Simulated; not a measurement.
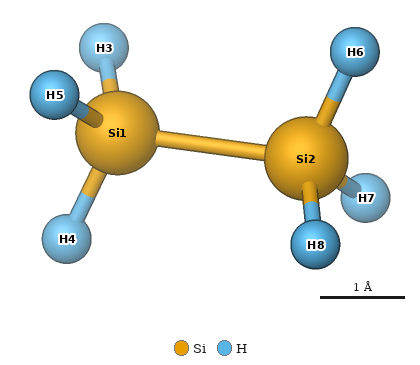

The structure as given in the input (ball-and-stick view, seen at a tilt; atoms are numbered from 1 in the order of the input). Bond lengths as drawn: H–Si 1.48 to 1.49 Å and Si–Si 2.34 Å.

Si$_{2}$H$_{6}$: geometry relaxation

- system: Si$_{2}$H$_{6}$
- method: RKS PBE0-D4/def2-TZVP

Figures and captions count atoms from 1; the log counts them from 0 in places.

**Input**
```yaml
crystal:
  periodic: [false, false, false]
  atoms:
    - {symbol: Si, position_ang: [0.520979, 0.080551, 2.335390]}
    - {symbol: Si, position_ang: [-0.048943, 0.086927, 0.063557]}
    - {symbol: H, position_ang: [-0.693267, 0.219316, 3.185888]}
    - {symbol: H, position_ang: [1.202451, -1.190955, 2.705215]}
    - {symbol: H, position_ang: [1.440965, 1.207602, 2.652718]}
    - {symbol: H, position_ang: [-0.725385, 1.362595, -0.276838]}
    - {symbol: H, position_ang: [-0.952274, -1.061710, -0.209211]}
    - {symbol: H, position_ang: [1.194491, -0.059828, -0.739088]}
basis:
  gaussian: {orbitals: def2-TZVP}
hamiltonian: {xc: pbe0, dispersion: d4}
relax: {f_tol: 0.005, max_steps: 200}
```

Run as:
```bash
dft run in.yaml --threads 4 --pin off --events-out ev --progress --plain --max-ram 9574MiB
```

**Log**
```
Functional definition: PBE0
  name "PBE0"
  cite "Adamo & Barone, J. Chem. Phys. 110, 6158 (1999) doi:10.1063/1.478522"
  cite "Perdew, Burke & Ernzerhof, Phys. Rev. Lett. 77, 3865 (1996) doi:10.1103/PhysRevLett.77.3865"
  parent pbe
  parameter a = 0.25
  parameter kappa = 0.804
  parameter beta = 0.06672455060314922
  exchange = (1 - a)*pbe_x(kappa = kappa, mu = beta*pi^2/3) + a*exact_x
  correlation = pbe_c(beta = beta)
800 factors; their error is unknown
mean field evaluation 1: about -15845.7401 eV, gradient 1.1e1 eV
mean field evaluation 2: about -15846.0932 eV, gradient 4.8e0 eV
mean field evaluation 4: about -15846.1601 eV, gradient 1.8e-1 eV
mean field evaluation 8: about -15846.2258 eV, gradient 1.1e-1 eV
mean field -15846.22582003 eV, -582.3380579284 hartree, gradient 7.5e-5 eV, S^2 0.000000; 0 other end points of the search recorded, 0 dependent functions left out
the calculation of the forces begins
reference -15846.22585350 eV, -582.3380591584 hartree; 17, 17 occupied and 93, 93 virtual orbitals, 800 factors
relax step   1: F+E_penalty+E_count = -15846.33534785 eV  Δ(F+E_penalty+E_count) = +0.000e0 eV  max|allowed force component| = 2.414e-1 eV/Å  Δτ_max = 0.0000 Å  (21 SCF iters, accepted)
these checks for a lower state are left out or cut short: starts, cluster_reference, orbital_swaps, neighbouring_geometries, increment
800 factors; their error is unknown
mean field evaluation 16: about -15846.1642 eV, gradient 3.1e-3 eV
mean field -15846.23000632 eV, -582.3382117719 hartree, gradient 6.2e-5 eV, S^2 0.000000; 0 other end points of the search recorded, 0 dependent functions left out
the calculation of the forces begins
reference -15846.23003979 eV, -582.3382130018 hartree; 17, 17 occupied and 93, 93 virtual orbitals, 800 factors
relax step   2: F+E_penalty+E_count = -15846.33936898 eV  Δ(F+E_penalty+E_count) = -4.021e-3 eV  max|allowed force component| = 5.131e-2 eV/Å  Δτ_max = 0.0263 Å  (22 SCF iters, accepted)
these checks for a lower state are left out or cut short: starts, cluster_reference, orbital_swaps, neighbouring_geometries, increment
800 factors; their error is unknown
mean field -15846.23053490 eV, -582.3382311969 hartree, gradient 5.9e-5 eV, S^2 0.000000; 0 other end points of the search recorded, 0 dependent functions left out
the calculation of the forces begins
reference -15846.23056836 eV, -582.3382324264 hartree; 17, 17 occupied and 93, 93 virtual orbitals, 800 factors
relax step   3: F+E_penalty+E_count = -15846.34002496 eV  Δ(F+E_penalty+E_count) = -6.560e-4 eV  max|allowed force component| = 2.580e-2 eV/Å  Δτ_max = 0.0103 Å  (22 SCF iters, accepted)
these checks for a lower state are left out or cut short: starts, cluster_reference, orbital_swaps, neighbouring_geometries, increment
800 factors; their error is unknown
mean field -15846.23060970 eV, -582.3382339455 hartree, gradient 6.8e-5 eV, S^2 0.000000; 0 other end points of the search recorded, 0 dependent functions left out
the calculation of the forces begins
reference -15846.23064316 eV, -582.3382351752 hartree; 17, 17 occupied and 93, 93 virtual orbitals, 800 factors
relax step   4: F+E_penalty+E_count = -15846.34006031 eV  Δ(F+E_penalty+E_count) = -3.535e-5 eV  max|allowed force component| = 5.281e-4 eV/Å  Δτ_max = 0.0017 Å  (16 SCF iters, accepted)
800 factors; their error is unknown
mean field evaluation 32: about -15846.0998 eV, gradient 4.7e0 eV
```

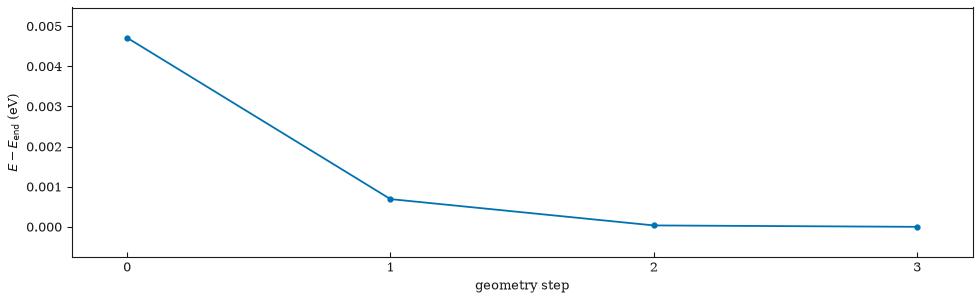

Progress of the relaxation, step by step (the first geometry is step 0 here and step 1 in the log).

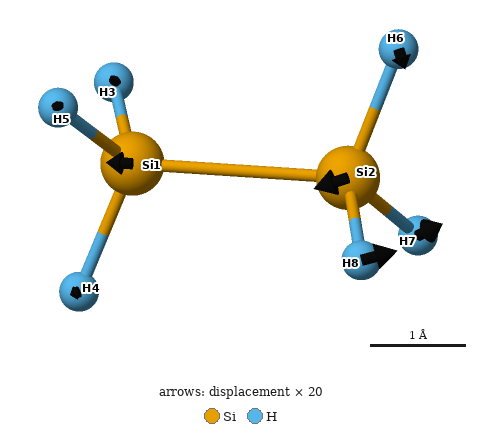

The starting structure with the displacements as black arrows, magnified 20 times (ball-and-stick view, seen at a tilt). The two geometries are laid on each other by the best rigid fit. After 3 geometry steps the energy has fallen by 0.005 eV. The largest force component goes from 0.24 to 0.00053 eV/Å. The largest moves after the best rigid fit, 0.020 Å, are those of Si2 and H8. By element the largest moves are H 0.020 Å, Si 0.020 Å. Among the contacts that change: Si2–H6 1.483 → 1.488 Å. (Atoms are counted from 1 in the order of the input.)

```
mean field -15846.23060970 eV, -582.3382339455 hartree, gradient 6.8e-5 eV, S^2 0.000000; 1 other end points of the search recorded, 0 dependent functions left out
the calculation of the forces begins
reference -15846.23064316 eV, -582.3382351752 hartree; 17, 17 occupied and 93, 93 virtual orbitals, 800 factors
Total energy: -15846.34009377 eV, -582.3422574109 hartree
Atom 0 at     0.524700     0.080319     2.349327 Å, force     0.000399    -0.000496     0.000014 eV/Å
Atom 1 at    -0.040316     0.081278     0.080122 Å, force     0.000441    -0.000480     0.000186 eV/Å
Atom 2 at    -0.697548     0.220442     3.185633 Å, force    -0.000245     0.000073    -0.000124 eV/Å
Atom 3 at     1.204519    -1.192843     2.709764 Å, force     0.000104     0.000166     0.000528 eV/Å
Atom 4 at     1.441498     1.211780     2.653019 Å, force    -0.000157     0.000264     0.000034 eV/Å
Atom 5 at    -0.722518     1.352772    -0.281595 Å, force     0.000040     0.000117     0.000188 eV/Å
Atom 6 at    -0.954317    -1.052439    -0.223640 Å, force    -0.000249     0.000276    -0.000326 eV/Å
Atom 7 at     1.182999    -0.056811    -0.755000 Å, force    -0.000333     0.000079    -0.000500 eV/Å
Dipole moment:    -0.000173     0.000210    -0.000015 e Å
```

**Trajectory as extended XYZ (Å, eV, eV/Å), 4 frames, from step=1 to step=4**
```
8
Properties=species:S:1:pos:R:3:forces:R:3 step=1 energy=-15846.33535
Si    0.5210    0.0806    2.3354    0.0087   0.0120   0.0698
Si   -0.0489    0.0869    0.0636    0.1225  -0.0835   0.2414
H    -0.6933    0.2193    3.1859   -0.0019   0.0004  -0.0273
H     1.2025   -1.1910    2.7052   -0.0130   0.0070  -0.0376
H     1.4410    1.2076    2.6527   -0.0119  -0.0038  -0.0281
H    -0.7254    1.3626   -0.2768   -0.0350   0.0221  -0.0775
H    -0.9523   -1.0617   -0.2092   -0.0244   0.0274  -0.0732
H     1.1945   -0.0598   -0.7391   -0.0449   0.0184  -0.0676
8
Properties=species:S:1:pos:R:3:forces:R:3 step=2 energy=-15846.33937
Si    0.5237    0.0833    2.3549    0.0118  -0.0187  -0.0131
Si   -0.0389    0.0806    0.0839   -0.0100  -0.0049  -0.0513
H    -0.6970    0.2216    3.1951    0.0123  -0.0015  -0.0148
H     1.2032   -1.1941    2.7048   -0.0057   0.0188   0.0118
H     1.4435    1.2134    2.6584   -0.0115  -0.0136  -0.0035
H    -0.7217    1.3468   -0.2889   -0.0125   0.0349   0.0137
H    -0.9526   -1.0503   -0.2306   -0.0017  -0.0133   0.0285
H     1.1788   -0.0570   -0.7600    0.0172  -0.0018   0.0287
8
Properties=species:S:1:pos:R:3:forces:R:3 step=3 energy=-15846.34002
Si    0.5243    0.0804    2.3483    0.0060   0.0003   0.0245
Si   -0.0401    0.0814    0.0815   -0.0070   0.0011  -0.0258
H    -0.6977    0.2205    3.1849    0.0004   0.0000  -0.0002
H     1.2041   -1.1929    2.7081    0.0005  -0.0002   0.0015
H     1.4414    1.2117    2.6520   -0.0004  -0.0001   0.0004
H    -0.7224    1.3527   -0.2811    0.0007  -0.0009   0.0010
H    -0.9538   -1.0525   -0.2225   -0.0008  -0.0002  -0.0003
H     1.1833   -0.0568   -0.7536    0.0006   0.0001  -0.0011
8
Properties=species:S:1:pos:R:3:forces:R:3 step=4 energy=-15846.34006
Si    0.5247    0.0803    2.3493    0.0004  -0.0005   0.0000
Si   -0.0403    0.0813    0.0801    0.0004  -0.0005   0.0002
H    -0.6975    0.2204    3.1856   -0.0002   0.0001  -0.0001
H     1.2045   -1.1928    2.7098    0.0001   0.0002   0.0005
H     1.4415    1.2118    2.6530   -0.0002   0.0003   0.0000
H    -0.7225    1.3528   -0.2816    0.0000   0.0001   0.0002
H    -0.9543   -1.0524   -0.2236   -0.0002   0.0003  -0.0003
H     1.1830   -0.0568   -0.7550   -0.0003   0.0001  -0.0005
```

**Key numbers**

| quantity | value |
| --- | --- |
| outcome | converged |
| total energy | −15846.3401 eV |
| mean-field energy | −15846.2306 eV |
| dispersion energy | −0.1095 eV |
| SCF solution under orbital rotations | stable |
| largest force (length of the vector) at the end | 0.001 eV/Å |
| dipole moment | 0.00 D |
| hardware | 4 threads of Arm Neoverse V2, 23 GiB of memory available, shared host |
| wall time | 3.4 s (CPU time 12 s) |
| peak memory | 0.52 GiB |
